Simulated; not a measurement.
# How BeS expands on heating

BeS in the cubic space group F4̄3m; a = 4.876 Å. Computed with PBE phonons from the program in the quasi-harmonic approximation.

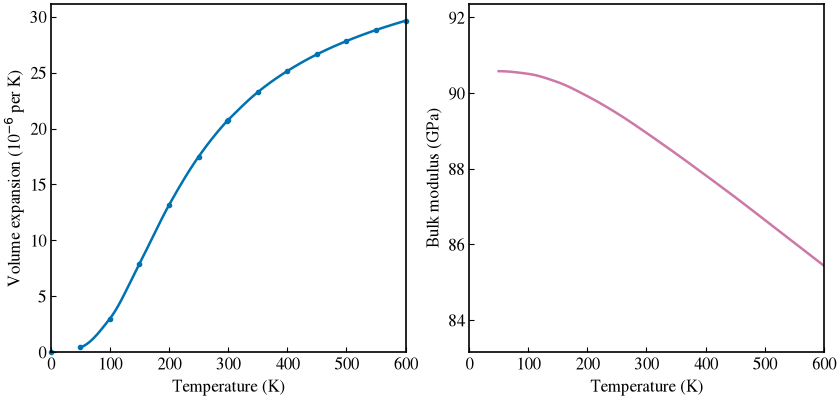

At 300 K the volume grows by 20.8 × 10⁻⁶ per kelvin, which is 6.9 × 10⁻⁶ for a length. The bulk modulus falls from 91 GPa near 0 K to 85 GPa at 600 K. The quasi-harmonic approximation behind this lets the phonons depend on the volume and on nothing else, which fails near melting.

Cost of the run (DFPT phonons and thermal expansion, PBE, BeS, 2 atoms, k-mesh 8×8×8, cutoff 487.2 eV, q-mesh 4×4×4): 2 min of wall time on 4 threads of Arm Neoverse V2, shared host.
